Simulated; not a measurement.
# The complex V_F-V_Mg in MgF2 (P4_2/mnm) at charge +1, part 2 of 2

Wanted: the geometry of V_F-V_Mg at charge +1 in MgF2 (P4_2/mnm), and the states that it brings. We take a cell of 72 host atoms with 1 F and 1 Mg taken out.

Plane-wave PAW DFT, PBEsol; relaxation and single points of a defect supercell at fixed charge in a uniform background.

So far: Set-up; Relaxation, PBEsol.

## (2) Relaxation, PBEsol (continued)

Level of this step: plane-wave PAW DFT, PBEsol; relaxation of all atoms of a defect supercell at fixed charge in a uniform background; PAW set soft_1.

Step by step:

| step | energy less that of the first step (eV) | largest force component (eV/Å) |
| --- | --- | --- |
| 1 | 0.0000 | 2.0879 |
| 2 | -0.8041 | 1.0522 |
| 3 | -1.5006 | 0.2092 |
| 4 | -1.5143 | 0.0262 |
| 5 | -1.5148 | 0.0166 |

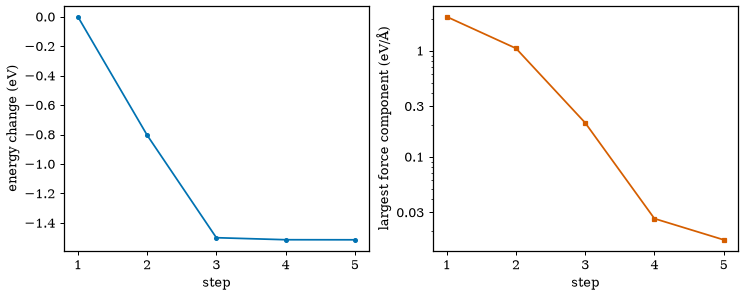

Energy and largest force along the relaxation.

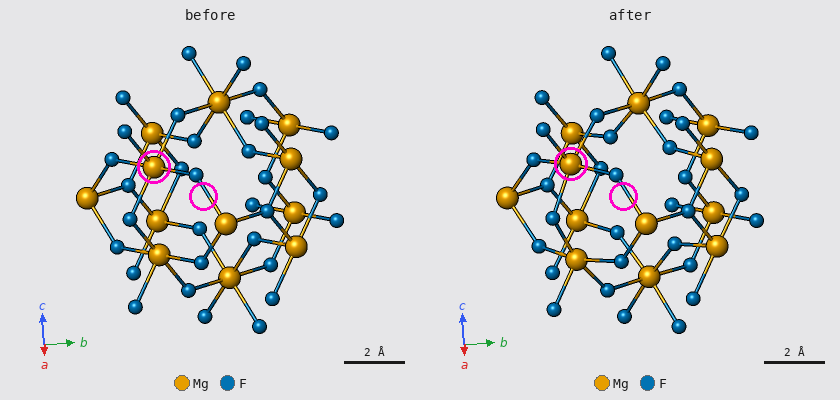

Before and after: the atoms that start within 5 Å of the centre. Mg66, which moves most, is ringed if it is among them. A ring with no atom in it marks the empty centre.

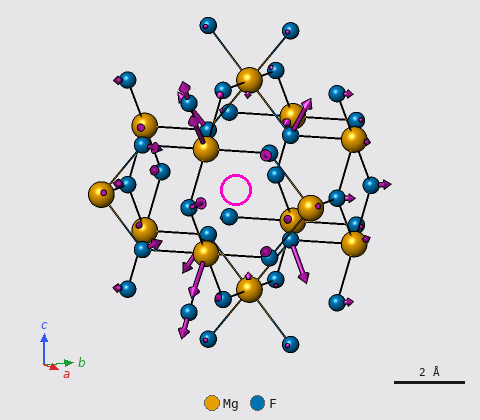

Displacements in the relaxation from the typed sites near the centre, exaggerated, the mean shift taken out; the longest in the cell stands for 0.19 Å. A ring marks the centre wherever it is empty.

The atoms that moved most (Å, from the sites as typed, ahead of the random displacement, the mean shift of all atoms taken out):

| atom | dx | dy | dz | length |
| --- | --- | --- | --- | --- |
| Mg66 | 0.093 | -0.093 | 0.134 | 0.188 |
| F26 | 0.116 | 0.015 | -0.146 | 0.187 |
| Mg60 | 0.092 | -0.092 | -0.135 | 0.187 |
| F33 | -0.014 | -0.116 | 0.146 | 0.186 |
| F31 | 0.087 | 0.044 | 0.146 | 0.176 |
| F27 | -0.048 | -0.081 | -0.144 | 0.172 |
| F46 | -0.104 | 0.104 | 0.000 | 0.147 |
| F52 | 0.043 | -0.040 | 0.081 | 0.100 |

The largest force component ends at 0.0166 eV/Å, within the tolerance of 0.02 eV/Å. The energy fell by 1.51 eV, counted from the randomly displaced start.

Neighbours of the ideal centre at the end:

| atom | distance (Å) |
| --- | --- |
| F26 | 2.356 |
| F33 | 2.364 |
| F27 | 2.377 |
| F31 | 2.378 |
| Mg60 | 2.935 |
| Mg66 | 2.941 |
| F28 | 2.993 |
| Mg19 | 3.183 |
| Mg29 | 3.190 |
| F22 | 3.219 |
| F32 | 3.226 |

## (3) Levels and charges at this geometry

The relaxed structure is kept and the sampling changed to a 2×2×2 shifted mesh. This run also reports how far each state near the gap is spread.

The sampling is now a 2×2×2 shifted mesh.

qp1.point/input.yaml reads:

```yaml
crystal:
  checkpoint: "../qp1.relax.run"
  host: checkpoint
total_charge: 1
basis:
  ecutwfc: 420
  xc_grid: 2
hamiltonian:
  xc: pbesol
  pseudopotentials: { kind: paw, paw: { folder: soft_1 }, xc_functional: pbe }
kpoints:
  mp_grid: { grid: [2, 2, 2], shift: [0.5, 0.5, 0.5] }
scf:
  occupations: { method: fermi_dirac, width: 0.01 }
  max_iter: 100
output:
  forces: true
  eigenvalues: true
  charged_corrections:
    epsilon: [2.03, 2.03, 2.06]
    static_epsilon: [5.73, 5.73, 4.84]
    defect_position: [0.325866, 0.674134, 0.5]
  eigenstates: { localisation: true }
  populations: true
checkpoint:
  read: "../qp1.relax.run"
  write: "../qp1.point.run"
  compress: false
  write_wavefunctions: false
  write_every: 100000
```

Started as:

```sh
dft run input.yaml --threads 8 --pin off --max-ram 15073MiB --backend cpu --events-out ev --progress --plain --runs-dir out
```

Numbers of over 12 decimals in the logs are rounded to 6 here.

The program printed:

```text
[...]
crystal.checkpoint: the structure is that of <dir>, a `relax` run, at its step 5: its result, under pbesol at a charge of 1 e; 70 atoms read, 0 with a starting moment; crystal.structure_sha256 for this input is
[...]
Crystal: 70 atoms, lattice volume = 791.292 Å³
Basis set: ecut = 420 eV, 15483 PW (Γ), exchange–correlation on 128×128×128 points (8 copies of the dense FFT grid, shifted against one another)
Bands: 349, of which v1, the nominal top of the filled ones, is band 279 counted from 1 (278 counted from 0)
Symmetry: 1 space group operations
[...]
k-points: 4 of 8 (time reversal used)
[...]
Stability of the state it starts from, as read at its close in the unpolarized treatment: not read negative (Ritz values of 1 − χ₀K, real part plus size of imaginary part, from 1.1 to 1.3, by its mixing steps under no symmetry)
[...]
iter 1 solved again at ethr=8.25e-5 eV; its pass at ethr=3.10e-3 eV (dr2=4.60e-1 eV) is discarded
[...]
SCF iter  22: F=-81709.421293 eV  HF=-81709.421294 eV  |F-HF|=3.65e-8  |Δ(HF+E_count)|=   1.58e-8  Δρ=3.51e-6  dr2=7.20e-8  ethr=1.79e-11  ⟨swp⟩=2.0  Hψ=3556  notcnv=0
SCF 1 converged in 22 iterations: F = -81709.421293 eV  dr2 = 7.20e-8
[...]
SCF converged after 22 iterations
Free energy (F): -81709.421293 eV
[...]
Internal energy: -81709.408205 eV  (E = F + TS)
E sigma→0 (E₀):  -81709.414749 eV
Entropy (-TS):   -0.013089 eV (-0.187 meV/atom)
Fermi energy:    1.723619 eV
[...]
--- Forces (eV/Å), atoms counted from 1 ---
  atom   1  Mg     0.00780628    -0.00654451     0.00905025
  atom   2  Mg     0.01001923    -0.00725237     0.00331453
  [... 16 atoms left out ...]
  atom  19  Mg     0.00145312     0.00109979    -0.01662091
  [... 2 atoms left out ...]
  atom  22  F     -0.00598522    -0.00676050    -0.00238315
  [... 3 atoms left out ...]
  atom  26  F     -0.00753265     0.00781203     0.01303399
  atom  27  F      0.02704827    -0.03549027     0.00202511
  atom  28  F     -0.02465613     0.03214645    -0.00616513
  atom  29  Mg     0.00246930     0.00128052     0.01039200
  [... 1 atom left out ...]
  atom  31  F      0.02754984    -0.02273079    -0.00572233
  [... 1 atom left out ...]
  atom  33  F     -0.01111736     0.00589968    -0.01140902
  [... 26 atoms left out ...]
  atom  60  Mg     0.00503087     0.00184540     0.00751926
  [... 5 atoms left out ...]
  atom  66  Mg    -0.00811397    -0.00691464    -0.00759587
  [... 4 atoms left out ...]
  max |Σ_I F_I| component: 4.21e-5 eV/Å
[...]
F Makov-Payne    = n/a  (the rows are of the electrons' constant alone; dft place-levels tells what screens the charge)
[...]
--- Band table (eV) ---
[...]
[... further k-points left out ...]
--- Löwdin populations: 70 sites ---
  site symbol       q [e]
     0     Mg      8.3417
     1     Mg      8.3408
  [... 16 atoms left out ...]
    18     Mg      8.3354
  [... 2 atoms left out ...]
    21      F      7.7525
  [... 3 atoms left out ...]
    25      F      7.6270
    26      F      7.6276
    27      F      7.5987
    28     Mg      8.3354
  [... 1 atom left out ...]
    30      F      7.6274
  [... 1 atom left out ...]
    32      F      7.6267
  [... 26 atoms left out ...]
    59     Mg      8.3234
  [... 5 atoms left out ...]
    65     Mg      8.3234
  [... 4 atoms left out ...]
  spilling = 0.004095 (of n_electrons = 558.000000)
```

Run time: 62 s. Hardware: 8 threads of Arm Neoverse V2, shared host; peak memory 5 GiB; 8 min of CPU time.

Under PBEsol at a 2×2×2 shifted mesh the largest force component on this structure is 0.04 eV/Å.

States next to the filling edge at the first k-point, on the run's own zero (eigenstates.tsv). The participation number counts the atoms that a state is spread over, of 70; bands count from 0.

| spin | band | energy (eV) | occupation | participation | largest share on | share |
| --- | --- | --- | --- | --- | --- | --- |
| both | 273 | 1.539 | 2.00 | 15.7 | F26 | 0.15 |
| both | 274 | 1.569 | 2.00 | 12.6 | F27 | 0.16 |
| both | 275 | 1.607 | 2.00 | 9.7 | F31 | 0.18 |
| both | 276 | 1.639 | 2.00 | 12.3 | F31 | 0.14 |
| both | 277 | 1.683 | 1.96 | 7.7 | F28 | 0.25 |
| both | 278 | 1.700 | 1.83 | 7.9 | F26 | 0.20 |
| both | 279 | 1.743 | 0.26 | 16.7 | F28 | 0.14 |
| both | 280 | 9.050 | 0.00 | 29.4 | Mg60 | 0.09 |
| both | 281 | 9.960 | 0.00 | 38.9 | Mg60 | 0.08 |
| both | 282 | 10.587 | 0.00 | 55.7 | F22 | 0.03 |
| both | 283 | 10.677 | 0.00 | 57.8 | F16 | 0.03 |

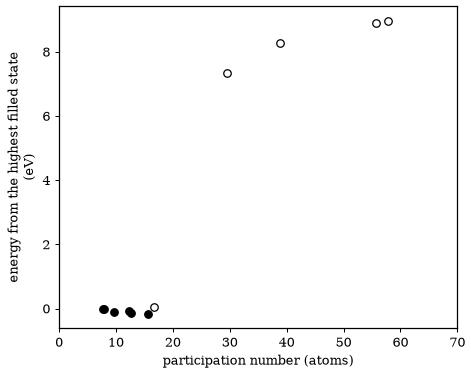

States next to the filling edge at the first k-point: energy against spread. Filled marks are occupied, open marks empty.

Valence electrons by atom (Löwdin), nearest atoms first, with the excess over far atoms of the same element, which can also hold differences between inequivalent host sites (the log counts sites from 0):

| atom | distance from the centre (Å) | electrons | excess |
| --- | --- | --- | --- |
| F26 | 2.36 | 7.627 | -0.133 |
| F33 | 2.36 | 7.627 | -0.133 |
| F27 | 2.38 | 7.628 | -0.132 |
| F31 | 2.38 | 7.627 | -0.132 |
| Mg60 | 2.94 | 8.323 | -0.018 |
| Mg66 | 2.94 | 8.323 | -0.018 |
| F28 | 2.99 | 7.599 | -0.161 |
| Mg19 | 3.18 | 8.335 | -0.006 |

From the caveats of place-levels on the PBEsol run of this state at a 2×2×2 shifted mesh, each cut to its opening words:

- charge +1: it parts from the run at its places by a charge that spreads by about 2.1 Å along one vector (1.6 Å or more is wide), by the spins about the atoms, where the [...]
- charge +1: its displacements don't fall off away from the defect: farther atoms stand 0.039 Å off the host's places

## (4) Summary of results

- charge: +1
- total moment: none, the run has no spin polarisation
- energy over the lowest state of this charge, uncorrected: 0.15 eV
- energy gained in the first finished relaxation of this state as set up: 1.51 eV, from the randomly displaced start
- largest displacement from the ideal sites: 0.19 Å
- atoms nearest to the centre: F 2.36, F 2.36, F 2.38, F 2.38, Mg 2.94, Mg 2.94, F 2.99 Å
- states at the filling edge: filled in part

At charge +1 the cell relaxes by 1.51 eV from its start (a figure that depends in part on that start) in its first finished relaxation; after the last one (PBEsol) atoms stand up to 0.19 Å from the ideal sites. place-levels (PBEsol) holds charge +1 at 2 μB (lowest) and 0 μB (0.10 eV over the lowest), and puts (+1/0) at 0.00 eV (with band filling) above the valence top, with a gap of 6.89 eV. Another run of this charge, with another spin or start, lies 0.15 eV lower under PBEsol at a 2×2×2 shifted mesh, a margin that sampling or further relaxation can turn. The energy fell by 1.515 eV from the randomly displaced start; against the sites as typed, Mg66 ends farthest off, by 0.19 Å, once the mean shift is taken out. Under PBEsol at a 2×2×2 shifted mesh, some levels at the filling edge are filled in part, under a smearing of 0.01 eV. Keep in mind: PBEsol makes the gap too small and tends to spread out bound carriers.

[Logs are printed without paths, hosts, clocks, repeated set-up lines and the standing remarks that a program may print on its own settings, such as how far it seeks lower states.]

[Hosts, paths, dates, database ids (printed as entryN), source tags and the programs' standing remarks are cut or masked in the printed files.]

[A defect's name tells the site on which it was built; relaxed atoms can leave that site.]

[For some hosts the program warned that the k-mesh of the response run may be too coarse for force constants and the static dielectric constant; such warnings are not shown here.]
